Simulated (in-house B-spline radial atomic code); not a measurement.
# Tb³⁸⁺: ionisation energy by several methods

Wanted: one ionisation energy, Tb³⁸⁺ to configuration [Ar] 3d8, up the ladder of functionals.

The numbers are computed with in-house B-spline radial atomic code version 1 (scalar-relativistic (X2C), several functionals, spin-polarised; spherical all-electron atom at the radial basis limit), except any that are marked as measured or tabulated.

**1. Starting point**

```
element       : terbium (Z = 65)
charge        : +38
electrons     : 27
configuration : [Ar] 3d9
nucleus       : Fermi, rms radius 5.060 fm
```

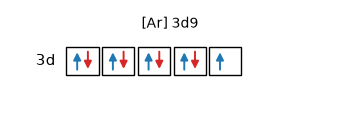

The shells outside the core, filled by Hund's rule for the drawing.

Where spins are not typed, each open shell is filled with up spins first.

**2. revTPSS, a meta-GGA**

The run's settings:

```ini
Z = 65
electrons = 27.0
configuration = [Ar] 3d9
hamiltonian = x2c
method = revtpss,revtpss
spin_polarised = True
nucleus = fermi
rms_radius = 5.06
mass_number = 159
atomic_mass = 158.925353707
speed_of_light = 137.035999084
```

From the run's result record (rounded, not every field):

```text
{
  "status": "converged",
  "scf [iteration, energy, orbital gradient]": [
    [1, -10781.6850925, 0.105],
    [2, -10781.687881, 0.00193],
    [3, -10781.6878869, 0.000837],
    [4, -10781.6878877, 0.000368],
    [5, -10781.6878879, 5.47e-05],
    [6, -10781.6878879, 2.91e-06],
    [7, -10781.6878879, 1.95e-07]
  ],
  "energy [hartree]": {"total": -10781.6878879, "kinetic": 11863.3726467, "nuclear": -24658.6859439, "coulomb": 2210.85540114, "xc": -197.229991802},
  "orbitals [hartree, bohr; first row names the columns]": [
    ["name", "occ", "eps", "<r>", "<r^2>", "<1/r>", "r_max"],
    ["1s up", 1.0, -1965.923, 0.020771, 0.00059798, 78.608, 0.012778],
    ["1s down", 1.0, -1965.922, 0.020771, 0.00059798, 78.608, 0.012778],
    ["2s up", 1.0, -377.51128, 0.09054, 0.0097393, 18.212, 0.077216],
    ["2s down", 1.0, -377.39775, 0.090518, 0.0097346, 18.218, 0.0772],
    ["2p up", 3.0, -343.02302, 0.080184, 0.0078591, 15.994, 0.062218],
    ["2p down", 3.0, -342.93052, 0.08016, 0.0078543, 15.998, 0.062203],
    ["3s up", 1.0, -127.96941, 0.23296, 0.062005, 6.7201, 0.21679],
    ["3s down", 1.0, -127.82343, 0.23307, 0.06206, 6.7147, 0.21684],
    ["3p up", 3.0, -117.23514, 0.23015, 0.061303, 6.1094, 0.21186],
    ["3p down", 3.0, -117.08324, 0.23029, 0.061373, 6.1042, 0.21193],
    ["3d up", 5.0, -103.65903, 0.2076, 0.050215, 5.751, 0.17186],
    ["3d down", 4.0, -103.46884, 0.20777, 0.050306, 5.7472, 0.17196]
  ],
  "sum_r [bohr^k]": {"-1": 391.4439, "1": 4.420067, "2": 1.012202},
  "radius_at_0.001 [bohr]": 0.7516,
  "radius_enclosing [bohr]": {"0.5": 0.1541, "0.9": 0.3008, "0.99": 0.4301},
  "slater [hartree]": {
    "F0(3p up,3p up)": 3.9085,
    "F2(3p up,3p up)": 1.9561,
    "F0(3p up,3p down)": 3.9073,
    "F2(3p up,3p down)": 1.9557,
    "F0(3p up,3d up)": 4.0747,
    "F2(3p up,3d up)": 1.9591,
    "G1(3p up,3d up)": 2.1358,
    "G3(3p up,3d up)": 1.4133,
    "F0(3p up,3d down)": 4.0733,
    "F2(3p up,3d down)": 1.9586,
    "F0(3p down,3p down)": 3.9061,
    "F2(3p down,3p down)": 1.9553,
    "F0(3p down,3d up)": 4.0734,
    "F2(3p down,3d up)": 1.9585,
    "F0(3p down,3d down)": 4.072,
    "F2(3p down,3d down)": 1.958,
    "G1(3p down,3d down)": 2.1358,
    "G3(3p down,3d down)": 1.4129,
    "F0(3d up,3d up)": 4.3604,
    "F2(3d up,3d up)": 2.2286,
    "F4(3d up,3d up)": 1.4354,
    "F0(3d up,3d down)": 4.3586,
    "F2(3d up,3d down)": 2.2274,
    "F4(3d up,3d down)": 1.4345,
    "F0(3d down,3d down)": 4.3568,
    "F2(3d down,3d down)": 2.2262,
    "F4(3d down,3d down)": 1.4337
  },
  "ionisation_energy [hartree]": 105.405753
}
```

Run time: 0.33 s. Hardware: 1 thread, shared host.

The run also solves the next ion with the same method; the record keeps the difference, ionisation_energy. radius_at_0.001 is where the density falls to 0.001 electrons per bohr³. Meta-GGA runs start from a PBE run whose iterations are not counted.

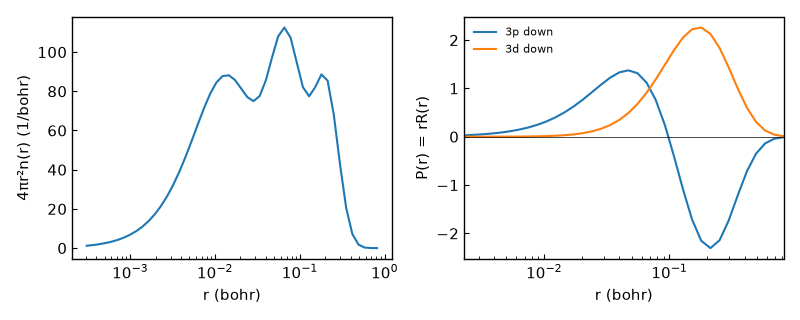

Radial density (left) and the radial functions of 3p down, 3d down (right).

On the record's full grid the radial density has clear maxima near r = 0.015, 0.066, 0.18 bohr.

X-ray form factor of the spherical density:

| sinθ/λ (1/Å) | f (electrons) |
| --- | --- |
| 0 | 27.000 |
| 0.1 | 26.926 |
| 0.2 | 26.704 |
| 0.3 | 26.340 |
| 0.4 | 25.842 |
| 0.6 | 24.488 |
| 0.8 | 22.755 |
| 1 | 20.774 |
| 1.4 | 16.599 |
| 1.8 | 12.834 |
| 2.5 | 8.346 |
| 4 | 4.994 |
| 6 | 3.128 |

**3. PW91, a GGA**

The settings differ from step 2 so:

```diff
@@ -4,3 +4,3 @@
 hamiltonian = x2c
-method = revtpss,revtpss
+method = pw91,pw91
 spin_polarised = True
```

From the record:

```text
{
  "status": "converged",
  "iterations": 8,
  "energy [hartree]": {"total": -10783.7494244, "kinetic": 11866.2952722, "nuclear": -24662.0256256, "coulomb": 2211.29478101, "xc": -199.313852002},
  "orbitals [hartree, bohr; first row names the columns]": [
    ["name", "occ", "eps", "<r>"],
    ["1s up", 1.0, -1964.6344, 0.020778],
    ["1s down", 1.0, -1964.6328, 0.020778],
    ["2s up", 1.0, -377.35269, 0.090565],
    ["2s down", 1.0, -377.22346, 0.090547],
    ["2p up", 3.0, -343.07122, 0.080164],
    ["2p down", 3.0, -342.97062, 0.080143],
    ["3s up", 1.0, -127.82137, 0.23305],
    ["3s down", 1.0, -127.67979, 0.23315],
    ["3p up", 3.0, -117.18032, 0.23014],
    ["3p down", 3.0, -117.03629, 0.23027],
    ["3d up", 5.0, -103.67698, 0.20753],
    ["3d down", 4.0, -103.50035, 0.20769]
  ],
  "sum_r [bohr^k]": {"-1": 391.4984, "1": 4.419451, "2": 1.012082},
  "ionisation_energy [hartree]": 105.444626
}
```

Run time: 0.17 s. Hardware: 1 thread, shared host.

**4. OLYP, a GGA**

The settings differ from step 3 so:

```diff
@@ -4,3 +4,3 @@
 hamiltonian = x2c
-method = pw91,pw91
+method = optx,lyp
 spin_polarised = True
```

From the record:

```text
{
  "status": "converged",
  "iterations": 8,
  "energy [hartree]": {"total": -10785.6192577, "kinetic": 11867.7473236, "nuclear": -24664.5110697, "coulomb": 2212.39747812, "xc": -201.252989691},
  "orbitals [hartree, bohr; first row names the columns]": [
    ["name", "occ", "eps", "<r>"],
    ["1s up", 1.0, -1964.2794, 0.020782],
    ["1s down", 1.0, -1964.2773, 0.020782],
    ["2s up", 1.0, -377.56405, 0.090567],
    ["2s down", 1.0, -377.42327, 0.090547],
    ["2p up", 3.0, -343.29124, 0.080169],
    ["2p down", 3.0, -343.18234, 0.080145],
    ["3s up", 1.0, -127.96896, 0.23289],
    ["3s down", 1.0, -127.81947, 0.23299],
    ["3p up", 3.0, -117.32677, 0.22996],
    ["3p down", 3.0, -117.17348, 0.23008],
    ["3d up", 5.0, -103.84946, 0.20732],
    ["3d down", 4.0, -103.65768, 0.20748]
  ],
  "sum_r [bohr^k]": {"-1": 391.532, "1": 4.416145, "2": 1.010258},
  "ionisation_energy [hartree]": 105.596622
}
```

Run time: 0.3 s. Hardware: 1 thread, shared host.

**5. AM05, a GGA**

The settings differ from step 4 so:

```diff
@@ -4,3 +4,3 @@
 hamiltonian = x2c
-method = optx,lyp
+method = am05
 spin_polarised = True
```

From the record:

```text
{
  "status": "converged",
  "iterations": 8,
  "energy [hartree]": {"total": -10774.9583365, "kinetic": 11853.1838817, "nuclear": -24648.3757058, "coulomb": 2210.67563594, "xc": -190.442148362},
  "orbitals [hartree, bohr; first row names the columns]": [
    ["name", "occ", "eps", "<r>"],
    ["1s up", 1.0, -1962.5937, 0.020795],
    ["1s down", 1.0, -1962.5902, 0.020794],
    ["2s up", 1.0, -377.0439, 0.090628],
    ["2s down", 1.0, -376.91096, 0.090611],
    ["2p up", 3.0, -342.88866, 0.0802],
    ["2p down", 3.0, -342.78355, 0.08018],
    ["3s up", 1.0, -127.71441, 0.23318],
    ["3s down", 1.0, -127.57435, 0.23328],
    ["3p up", 3.0, -117.11225, 0.2302],
    ["3p down", 3.0, -116.96978, 0.23032],
    ["3d up", 5.0, -103.64392, 0.20752],
    ["3d down", 4.0, -103.46909, 0.20767]
  ],
  "sum_r [bohr^k]": {"-1": 391.2626, "1": 4.420251, "2": 1.012312},
  "ionisation_energy [hartree]": 105.413544
}
```

It took 0.17 s on 1 thread, shared host.

**6. SCAN, a meta-GGA**

The settings differ from step 5 so:

```diff
@@ -4,3 +4,3 @@
 hamiltonian = x2c
-method = am05
+method = scan,scan
 spin_polarised = True
```

From the record:

```text
{
  "status": "converged",
  "iterations": 7,
  "energy [hartree]": {"total": -10783.7390029, "kinetic": 11865.4648635, "nuclear": -24661.2621291, "coulomb": 2211.38741815, "xc": -199.329155411},
  "orbitals [hartree, bohr; first row names the columns]": [
    ["name", "occ", "eps", "<r>"],
    ["1s up", 1.0, -1967.0939, 0.020781],
    ["1s down", 1.0, -1967.0885, 0.020781],
    ["2s up", 1.0, -378.54709, 0.090517],
    ["2s down", 1.0, -378.42015, 0.090501],
    ["2p up", 3.0, -343.94215, 0.080173],
    ["2p down", 3.0, -343.83281, 0.080154],
    ["3s up", 1.0, -128.45359, 0.23275],
    ["3s down", 1.0, -128.25863, 0.23291],
    ["3p up", 3.0, -117.6059, 0.22998],
    ["3p down", 3.0, -117.41016, 0.23015],
    ["3d up", 5.0, -103.8522, 0.20758],
    ["3d down", 4.0, -103.62764, 0.20775]
  ],
  "sum_r [bohr^k]": {"-1": 391.4798, "1": 4.418508, "2": 1.01124},
  "ionisation_energy [hartree]": 105.544911
}
```

It took 0.34 s on 1 thread, shared host.

**7. The ladder**

| method | rung | total energy (hartree) | ΔSCF (eV) | −ε highest (eV) | ΔSCF less tabulated (eV) |
| --- | --- | --- | --- | --- | --- |
| PW91 | GGA | -10783.7494 | 2869.29 | 2816.39 (3d down) | +17.29 |
| OLYP | GGA | -10785.6193 | 2873.43 | 2820.67 (3d down) | +21.43 |
| AM05 | GGA | -10774.9583 | 2868.45 | 2815.54 (3d down) | +16.45 |
| revTPSS | meta-GGA | -10781.6879 | 2868.24 | 2815.53 (3d down) | +16.24 |
| SCAN | meta-GGA | -10783.7390 | 2872.02 | 2819.85 (3d down) | +20.02 |

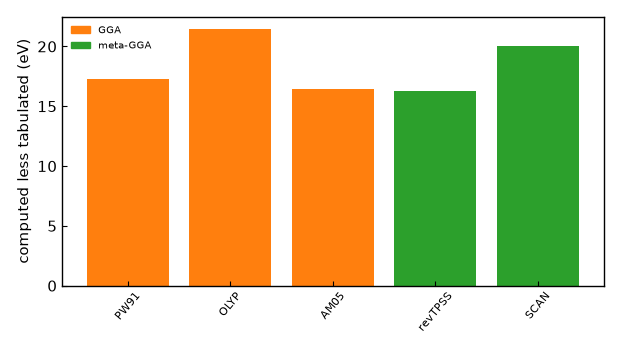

Error of each method against the tabulated value; one colour a rung.

The tabulated ionisation energy is 2852 ± 4 eV (tabulated theoretical; NIST Atomic Spectra Database). revTPSS comes nearest (+16.24 eV) and OLYP is farthest (+21.43 eV, 0.75 %). All methods miss on the same side by much the same amount, which points to something that they share. Relativistic terms that these runs lack can be as large as the gaps between close methods, so the nearest may be so by luck. Spin-orbit coupling is left out. Open shells are averaged (over orientations, and over spins where the run is restricted), while tables refer to the lowest levels.

Members of this set that are not shown: 2 used exact exchange with fractional occupations of an open shell, which is unsound here.

Cost against accuracy (CPU time on one thread of a shared host; * marks runs that also wrote radial tables):

| method | CPU time | miss (eV) |
| --- | --- | --- |
| PW91 | 0.17 s | +17.29 |
| AM05 | 0.17 s | +16.45 |
| OLYP | 0.3 s | +21.43 |
| revTPSS* | 0.33 s | +16.24 |
| SCAN | 0.34 s | +20.02 |
